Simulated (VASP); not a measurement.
# Gap, carriers and strain in GaP, part 2 of 7

Aim: the gap of GaP, the masses at its band edges and their response to strain. The start is a cell from a database of measured crystal structures.

VASP 6.6.1, plane waves and PAW; the level of theory is named at each step.

So far, least gap on mesh and path (eV): step 3 (bands on a dense mesh) 1.44.

**4. Effective masses**

Level of this step: LDA; plane waves and PAW (Ga_d, P) (VASP).

Masses follow from the curvature at each edge; two step lengths test the parabola and the numerical noise.

Input file INCAR:

```
SYSTEM = GaP
PREC = Accurate
ENCUT = 400
EDIFF = 1E-08
NELM = 100
ISMEAR = 0
SIGMA = 0.02
LREAL = .FALSE.
ALGO = Normal
GGA = CA
NBANDS = 15
LORBIT = 11
LWAVE = .FALSE.
LCHARG = .FALSE.
KPAR = 4
```

Input file POSCAR:

```
GaP
1.0
    0.0000000000      2.7252500000      2.7252500000
    2.7252500000      0.0000000000      2.7252500000
    2.7252500000      2.7252500000      0.0000000000
Ga P
1 1
Direct
    0.0000000000      0.0000000000      0.0000000000
    0.7500000000      0.7500000000      0.7500000000
```

Input file KPOINTS:

```
Automatic mesh
0
Gamma
8 8 8
0 0 0
```

Input file KPOINTS_OPT:

```
points round the band edges
26
Reciprocal
  0.0000000000   0.0000000000   0.0000000000 1
  0.4347826100   0.0000000000   0.4347826100 1
 -0.0000000000  -0.0034698961  -0.0034698961 1
  0.0000000000   0.0034698961   0.0034698961 1
 -0.0034698961   0.0000000000  -0.0034698961 1
  0.0034698961   0.0000000000   0.0034698961 1
 -0.0034698961  -0.0034698961   0.0000000000 1
  0.0034698961   0.0034698961   0.0000000000 1
 -0.0000000000  -0.0130121103  -0.0130121103 1
  0.0000000000   0.0130121103   0.0130121103 1
 -0.0130121103   0.0000000000  -0.0130121103 1
  0.0130121103   0.0000000000   0.0130121103 1
 -0.0130121103  -0.0130121103   0.0000000000 1
  0.0130121103   0.0130121103   0.0000000000 1
  0.4347826100  -0.0034698961   0.4313127139 1
  0.4347826100   0.0034698961   0.4382525061 1
  0.4313127139   0.0000000000   0.4313127139 1
  0.4382525061   0.0000000000   0.4382525061 1
  0.4313127139  -0.0034698961   0.4347826100 1
  0.4382525061   0.0034698961   0.4347826100 1
  0.4347826100  -0.0130121103   0.4217704997 1
  0.4347826100   0.0130121103   0.4477947203 1
  0.4217704997   0.0000000000   0.4217704997 1
  0.4477947203   0.0000000000   0.4477947203 1
  0.4217704997  -0.0130121103   0.4347826100 1
  0.4477947203   0.0130121103   0.4347826100 1
```

Potentials, in the order of the species: Ga_d and P (LDA family, release 64).

Command:

```bash
$ mpirun -np 4 vasp_std
```

Log:

```text
[... set-up lines as in an earlier step ...]
 entering main loop
       N       E                     dE             d eps       ncg     rms          rms(c)
[... 10 cycles as in an earlier step ...]
DAV:  11    -0.104394360084E+02   -0.62854E-05   -0.82269E-06  1101   0.439E-02    0.662E-03
DAV:  12    -0.104394358240E+02    0.18440E-06   -0.49632E-07  1047   0.744E-03    0.463E-03
DAV:  13    -0.104394358020E+02    0.22029E-07   -0.19404E-07  1150   0.425E-03    0.857E-04
DAV:  14    -0.104394358015E+02    0.45657E-09   -0.79392E-09   766   0.107E-03
   1 F= -.10439436E+02 E0= -.10439436E+02  d E =-.434729E-20
 Start KPOINTS_OPT (optional k-point list driver)
k-point batch [1-26\26]
       N       E                     dE             ncg
DAV:   1    -0.202277893183E+03   -0.81089E+04      795
DAV:   2    -0.223810055644E+04   -0.20358E+04      864
DAV:   3    -0.239358757771E+04   -0.15549E+03      976
DAV:   4    -0.239639625722E+04   -0.28087E+01     1007
DAV:   5    -0.239646341341E+04   -0.67156E-01     1019
DAV:   6    -0.239646601750E+04   -0.26041E-02     1194
DAV:   7    -0.239646603740E+04   -0.19900E-04     1035
DAV:   8    -0.239646603768E+04   -0.28691E-06     1194
DAV:   9    -0.239646603769E+04   -0.30568E-08      845
```

The job ended after 6 s (4 MPI ranks of Intel Xeon Platinum 8488C (Sapphire Rapids), shared host; peak memory 0.56 GiB).

Parts of OUTCAR (step 4):

```text
The static configuration has the point symmetry T_d .

 Found     29 irreducible k-points:

   NELECT =      18.0000    total number of electrons

 E-fermi :   4.6272

 k-point     1 :       0.0000    0.0000    0.0000
  band No.  band energies     occupation
    ...
      5     -10.1004      2.00000
      6      -8.0045      2.00000
      7       4.5051      2.00000
      8       4.5051      2.00000
      9       4.5051      2.00000
     10       6.1417      0.00000
     11       8.2971      0.00000
     12       8.2971      0.00000
     13       8.2971      0.00000
     14      12.9975      0.00000
    ...

 k-point     2 :       0.1250    0.0000    0.0000
  band No.  band energies     occupation
    ...
      5     -10.1005      2.00000
      6      -7.8023      2.00000
      7       2.8336      2.00000
      8       4.2712      2.00000
      9       4.2712      2.00000
     10       6.8034      0.00000
     11       8.6503      0.00000
     12       8.6503      0.00000
     13       8.8517      0.00000
     14      13.6386      0.00000
    ...

  Total       -0.7183509     -0.7183509     -0.7183509     -0.0000000      0.0000000     -0.0000000
  in kB      -28.4313957    -28.4313957    -28.4313957     -0.0000000      0.0000000     -0.0000000
  external PRESSURE =     -28.4313957 kB  Pullay stress =       0.0000000 kB

 POSITION                                       TOTAL-FORCE (eV/Angst)
 -----------------------------------------------------------------------------------
      0.00000      0.00000      0.00000         0.000000      0.000000      0.000000
      4.08788      4.08788      4.08788        -0.000000     -0.000000     -0.000000
 -----------------------------------------------------------------------------------
    total drift:                               -0.000001     -0.000001     -0.000000

  FREE ENERGIE OF THE ION-ELECTRON SYSTEM (eV)
  ---------------------------------------------------
  free  energy   TOTEN  =       -10.4394358015 eV

  energy  without entropy=      -10.4394358015  energy(sigma->0) =      -10.43943580

 total charge
# of ion       s       p       d       tot
------------------------------------------
    1        0.875   0.859  10.010  11.745
    2        1.025   1.513   0.000   2.537
--------------------------------------------------
tot          1.900   2.372  10.010  14.282

[... 8 parts as in an earlier step ...]

[... 5 further parts left out ...]
```

This step gave:

- SCF cycles: 14
- bands: 15
- irreducible k-points: 29
- Fermi energy: 4.627 eV
- pressure: -2.843 GPa

Central differences; holes have negative curvature. Effective masses along the Cartesian axes:

```tsv
edge	band from the gap	direction	step (Å⁻¹)	mass (electron masses)
VBM	-1	x	0.008	-0.3713
VBM	-2	x	0.008	-0.3714
VBM	-3	x	0.008	-0.09939
VBM	-1	y	0.008	-0.3713
VBM	-2	y	0.008	-0.3714
VBM	-3	y	0.008	-0.09939
VBM	-1	z	0.008	-0.3713
VBM	-2	z	0.008	-0.3714
VBM	-3	z	0.008	-0.09939
VBM	-1	x	0.03	-0.3726
VBM	-2	x	0.03	-0.3726
VBM	-3	x	0.03	-0.1013
VBM	-1	y	0.03	-0.3726
VBM	-2	y	0.03	-0.3726
VBM	-3	y	0.03	-0.1013
VBM	-1	z	0.03	-0.3726
VBM	-2	z	0.03	-0.3726
VBM	-3	z	0.03	-0.1013
CBM	1	x	0.008	0.2252
CBM	1	y	0.008	1.11
CBM	1	z	0.008	0.2252
CBM	1	x	0.03	0.2258
CBM	1	y	0.03	1.116
CBM	1	z	0.03	0.2258
```

At -2.8 GPa the cell is away from the equilibrium volume of this level: left free, it would shrink.

**5. Bands with spin-orbit coupling**

This step: LDA, spin-orbit coupling; plane waves and PAW (Ga_d, P) (VASP 6.6.1).

Spin-orbit coupling can split and shift the band edges, more so for heavy elements, so the bands are solved again with spinors.

Input file INCAR:

```
SYSTEM = GaP
PREC = Accurate
ENCUT = 400
EDIFF = 1E-06
NELM = 100
ISMEAR = 0
SIGMA = 0.02
LREAL = .FALSE.
ALGO = Normal
GGA = CA
LNONCOLLINEAR = .TRUE.
MAGMOM = 0 0 0 0 0 0
NBANDS = 30
GGA_COMPAT = .FALSE.
LASPH = .TRUE.
LSORBIT = .TRUE.
LORBIT = 11
LWAVE = .FALSE.
LCHARG = .FALSE.
KPAR = 4
ISIF = 2
```

POSCAR is that of step 4.

KPOINTS is that of step 4.

Input file KPOINTS_OPT:

```
Line mode
16
Line-mode
Reciprocal
  0.00000000   0.00000000   0.00000000 GAMMA
  0.50000000   0.00000000   0.50000000 X

  0.50000000   0.00000000   0.50000000 X
  0.50000000   0.25000000   0.75000000 W

  0.50000000   0.25000000   0.75000000 W
  0.37500000   0.37500000   0.75000000 K

  0.37500000   0.37500000   0.75000000 K
  0.00000000   0.00000000   0.00000000 GAMMA

  0.00000000   0.00000000   0.00000000 GAMMA
  0.50000000   0.50000000   0.50000000 L

  0.50000000   0.50000000   0.50000000 L
  0.62500000   0.25000000   0.62500000 U

  0.62500000   0.25000000   0.62500000 U
  0.50000000   0.25000000   0.75000000 W

  0.50000000   0.25000000   0.75000000 W
  0.50000000   0.50000000   0.50000000 L

  0.50000000   0.50000000   0.50000000 L
  0.37500000   0.37500000   0.75000000 K

  0.62500000   0.25000000   0.62500000 U
  0.50000000   0.00000000   0.50000000 X
```

Command:

```bash
$ mpirun -np 4 vasp_ncl
```

Log:

```text
[... set-up lines as in an earlier step ...]
 entering main loop
       N       E                     dE             d eps       ncg     rms          rms(c)
DAV:   1     0.115211905730E+03    0.11521E+03   -0.72584E+03  2876   0.151E+03
DAV:   2     0.439451468126E+01   -0.11082E+03   -0.10443E+03  2718   0.391E+02
DAV:   3    -0.102627597664E+02   -0.14657E+02   -0.14471E+02  3076   0.106E+02
DAV:   4    -0.107527420545E+02   -0.48998E+00   -0.48902E+00  3120   0.210E+01
DAV:   5    -0.107643560912E+02   -0.11614E-01   -0.11611E-01  3170   0.305E+00    0.435E+00
DAV:   6    -0.104950255378E+02    0.26933E+00   -0.31459E-01  3824   0.108E+01    0.262E+00
DAV:   7    -0.104506589591E+02    0.44367E-01   -0.13416E-01  3126   0.257E+00    0.108E+00
DAV:   8    -0.104462624997E+02    0.43965E-02   -0.20482E-02  3366   0.221E+00    0.246E-01
DAV:   9    -0.104459800422E+02    0.28246E-03   -0.22973E-03  3826   0.938E-01    0.122E-01
DAV:  10    -0.104460087544E+02   -0.28712E-04   -0.27761E-04  4030   0.197E-01    0.306E-02
DAV:  11    -0.104460063068E+02    0.24477E-05   -0.56180E-05  3558   0.123E-01    0.124E-02
DAV:  12    -0.104460097142E+02   -0.34074E-05   -0.74330E-06  2892   0.280E-02    0.832E-03
DAV:  13    -0.104460095872E+02    0.12698E-06   -0.45499E-07  1866   0.858E-03
   1 F= -.10446010E+02 E0= -.10446010E+02  d E =-.247504E-17  mag=    -0.0000     0.0000    -0.0000
 Start KPOINTS_OPT (optional k-point list driver)
k-point batch [1-43\160]
       N       E                     dE             ncg
DAV:   1     0.800161098850E+03   -0.18834E+05     2900
DAV:   2    -0.396460810249E+04   -0.47648E+04     2694
DAV:   3    -0.459612968916E+04   -0.63152E+03     3132
DAV:   4    -0.461608114167E+04   -0.19951E+02     3236
DAV:   5    -0.461650929868E+04   -0.42816E+00     3186
DAV:   6    -0.461653117717E+04   -0.21878E-01     3892
DAV:   7    -0.461653138563E+04   -0.20846E-03     3230
DAV:   8    -0.461653138815E+04   -0.25223E-05     2846
DAV:   9    -0.461653138849E+04   -0.33620E-06     2080
[...]
k-point batch [130-160\160]
       N       E                     dE             ncg
DAV:   1     0.652907975621E+04   -0.16654E+05     2094
DAV:   2     0.308483062742E+04   -0.34442E+04     1992
DAV:   3     0.264164696621E+04   -0.44318E+03     2216
DAV:   4     0.262797867359E+04   -0.13668E+02     2280
DAV:   5     0.262766921790E+04   -0.30946E+00     2290
DAV:   6     0.262765124331E+04   -0.17975E-01     2804
DAV:   7     0.262765108754E+04   -0.15577E-03     2356
DAV:   8     0.262765108552E+04   -0.20248E-05     1990
DAV:   9     0.262765108526E+04   -0.26143E-06     1536
```

It took 61 s on 4 MPI ranks; peak memory 1.1 GiB; 3.9 min of CPU time.

From OUTCAR (step 5):

```text
   k-points           NKPTS =     43   k-points in BZ     NKDIM =     43   number of bands    NBANDS=     30

   NELECT =      18.0000    total number of electrons

 E-fermi :   4.6437

 k-point     1 :       0.0000    0.0000    0.0000
  band No.  band energies     occupation
    ...
     14       4.4453      1.00000
     15       4.5333      1.00000
     16       4.5333      1.00000
     17       4.5333      1.00000
     18       4.5333      1.00000
     19       6.1414      0.00000
     20       6.1414      0.00000
     21       8.1798      0.00000
     22       8.1798      0.00000
     23       8.3542      0.00000
    ...

  Total       -0.7430656     -0.7430656     -0.7430656      0.0000000      0.0000000      0.0000000
  in kB      -29.4095734    -29.4095734    -29.4095734      0.0000000      0.0000000      0.0000000
  external PRESSURE =     -29.4095734 kB  Pullay stress =       0.0000000 kB

 POSITION                                       TOTAL-FORCE (eV/Angst)
 -----------------------------------------------------------------------------------
      0.00000      0.00000      0.00000        -0.000000     -0.000000     -0.000000
      4.08788      4.08788      4.08788         0.000000      0.000000      0.000000
 -----------------------------------------------------------------------------------
    total drift:                               -0.000000     -0.000000     -0.000000

  FREE ENERGIE OF THE ION-ELECTRON SYSTEM (eV)
  ---------------------------------------------------
  free  energy   TOTEN  =       -10.4460095872 eV

  energy  without entropy=      -10.4460095872  energy(sigma->0) =      -10.44600959

 Spin-Orbit-Coupling matrix elements
 Ion:    1  E_soc:     -0.0122464
 Ion:    2  E_soc:     -0.0009506

 magnetization (x)
# of ion       s       p       d       tot
------------------------------------------
    1       -0.000   0.000   0.000   0.000
    2       -0.000  -0.000   0.000  -0.000
--------------------------------------------------
tot         -0.000   0.000   0.000  -0.000

 magnetization (y)
# of ion       s       p       d       tot
------------------------------------------
    1        0.000   0.000   0.000   0.000
    2        0.000   0.000   0.000   0.000
--------------------------------------------------
tot          0.000   0.000   0.000   0.000

 magnetization (z)
# of ion       s       p       d       tot
------------------------------------------
    1        0.000   0.000   0.000   0.000
    2       -0.000  -0.000   0.000  -0.000
--------------------------------------------------
tot         -0.000  -0.000   0.000  -0.000

[... 6 parts as in an earlier step ...]

[... 10 further parts left out ...]
```

LASPH is switched on together with spin-orbit coupling, so the change from the scalar run holds both.

This step gave:

* SCF cycles: 13
* bands: 30
* irreducible k-points: 43
* free energy (TOTEN): -10.45 eV
* Fermi energy: 4.644 eV
* pressure: -2.941 GPa
* least gap on mesh and path: 1.411 eV
* least direct gap on mesh and path: 1.608 eV
* conduction bottom at k: 0.4333, 0, 0.4333

The spin moment in the PAW sphere vanishes on all atoms.

On-site spin-orbit energy by atom:

```tsv
atom	on-site spin-orbit energy (eV)
Ga1	-0.0122
P2	-0.0010
```

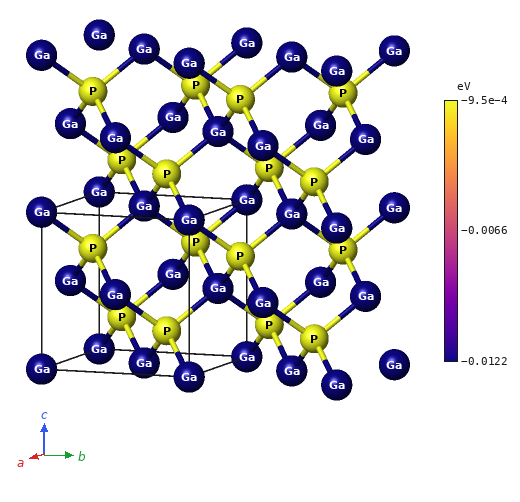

Atoms coloured by on-site spin-orbit energy. Bonds to atoms that aren't drawn are left out. 1×2×2 conventional cells are drawn. Some periodic images of atoms are drawn too.

The electronic bands at the labelled points (eV, zero at the valence-band top; v1 is the highest filled band, c1 the lowest empty one):

```tsv
point	v4	v3	v2	v1	c1	c2	c3	c4
Γ	0.00	0.00	0.00	0.00	1.61	1.61	3.65	3.65
X	-2.75	-2.75	-2.73	-2.73	1.47	1.47	1.65	1.65
W	-3.66	-3.64	-3.53	-3.48	4.56	4.57	4.73	4.76
K	-4.03	-4.01	-2.31	-2.31	2.01	2.02	4.66	4.66
Γ	0.00	0.00	0.00	0.00	1.61	1.61	3.65	3.65
L	-1.19	-1.19	-1.12	-1.12	1.49	1.49	4.57	4.57
U	-4.03	-4.01	-2.31	-2.31	2.01	2.02	4.66	4.66
W	-3.66	-3.64	-3.53	-3.48	4.56	4.57	4.73	4.76
L	-1.19	-1.19	-1.12	-1.12	1.49	1.49	4.57	4.57
K	-4.03	-4.01	-2.31	-2.31	2.01	2.02	4.66	4.66
jump to U	-4.03	-4.01	-2.31	-2.31	2.01	2.02	4.66	4.66
X	-2.75	-2.75	-2.73	-2.73	1.47	1.47	1.65	1.65
```

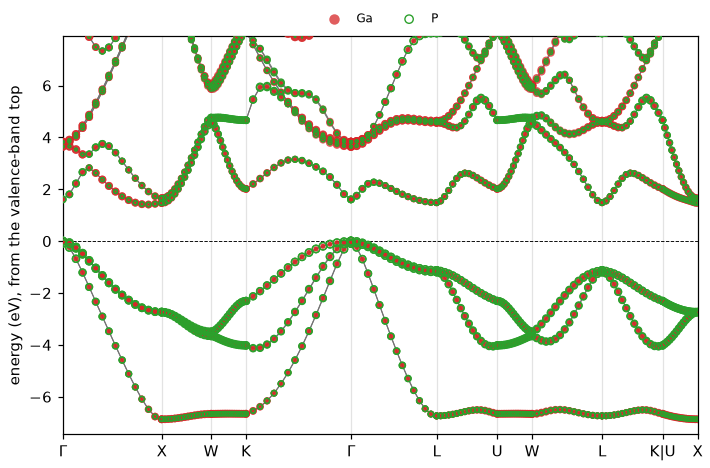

Electronic bands along the path; dots are coloured as in the legend, and their area grows with the weight.

(Continued in part 3 of 7.)

[Lines on the potential files, build, host, timing and source positions are cut from VASP's logs without a mark.]

[Logs are printed without paths, hosts, clocks, repeated set-up lines and the standing remarks that a program may print on its own settings, such as how far it seeks lower states.]

[Hosts, paths, dates, database ids (printed as entryN), source tags and the programs' standing remarks are cut or masked in the printed files.]

[In band tables of VASP the shares of atoms and orbitals are scaled to a sum of 1 inside the atoms' spheres.]
